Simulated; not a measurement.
# Band structure of MoS₂

MoS₂ in the hexagonal space group P6̄m2; a = 3.141 Å and c = 17.338 Å. The plot shows bands taken from a PBEsol calculation by the program (a plane-wave cutoff of 420 eV and 9 × 9 × 2 k-points). Dots are the computed points. Zero is the top of the valence band.

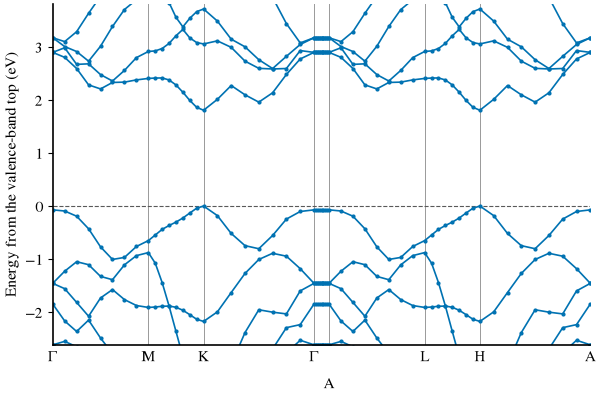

Both band edges lie at K and H on this path. The smallest gap on the path, 1.81 eV, is a vertical one to within 0.01 eV. Gaps from PBEsol tend to fall short of measured ones, often by a third or more. Spin–orbit coupling isn't included.

| point | highest filled (eV) | lowest empty (eV) | difference (eV) |
| --- | --- | --- | --- |
| Γ | −0.07 | 2.90 | 2.97 |
| M | −0.65 | 2.41 | 3.06 |
| K | 0.00 | 1.81 | 1.81 |
| A | −0.07 | 2.90 | 2.97 |
| L | −0.65 | 2.41 | 3.06 |
| H | 0.00 | 1.81 | 1.81 |

Measured cost: 19 s on 4 threads of Arm Neoverse V1, shared host (SCF, dense-mesh levels and bands, from a saved state, PBEsol, MoS2, 3 atoms, k-mesh 9×9×2, cutoff 420 eV, dense mesh 24×24×4). The earlier runs whose files it reads are not counted.
